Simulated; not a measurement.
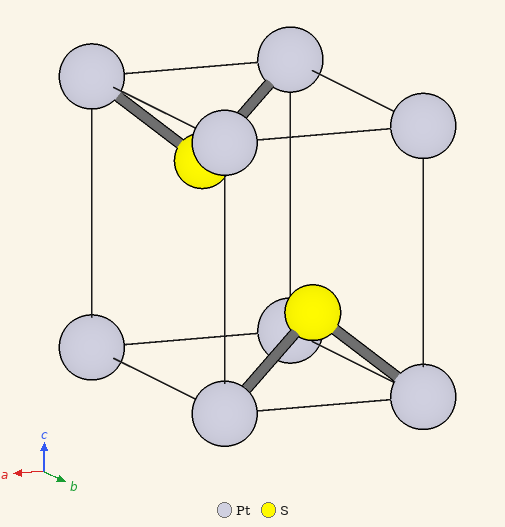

This ball-and-stick model is shown from a general direction. The frame is the conventional unit cell; atoms at its boundary are shown with their periodic copies.

PtS₂, space group P-3m1 (No. 164), a = 3.49 Å, b = 3.49 Å, c = 5.19 Å, α = 90.00°, β = 90.00°, γ = 120.00°.

Computational set-up: DFT PBEsol, scalar-relativistic, plane waves, PAW, 420 eV cutoff, a 12×12×8 sampling of the Brillouin zone, Gaussian smearing of 0.05 eV, no spin polarisation.

Question: Classify it as metallic or gapped, with the value.

Answer: A semiconductor at this level, with a gap of 0.64 eV on the k-mesh (the true edges may lie between mesh points, so the gap can be somewhat smaller).

Question: Is the cell compressed or stretched against its equilibrium volume?

Answer: The computed pressure is -1.2 GPa (stretched: it would shrink). The stress isn't hydrostatic: its largest component is 5.1 GPa.

The cell started as a structure as deposited in the Crystallography Open Database. The cell was then strained or its atoms displaced on purpose. The program was used for an electronic-structure calculation on it.

At this level of theory the cell isn't at rest (forces up to 0.7 eV/Å), so its distances can differ from those at equilibrium, the more so the softer the solid.

Run time: the PBEsol single point behind this (3 atoms in its input) took 12 s (wall time) on one thread (processor not recorded). The program was a development build.
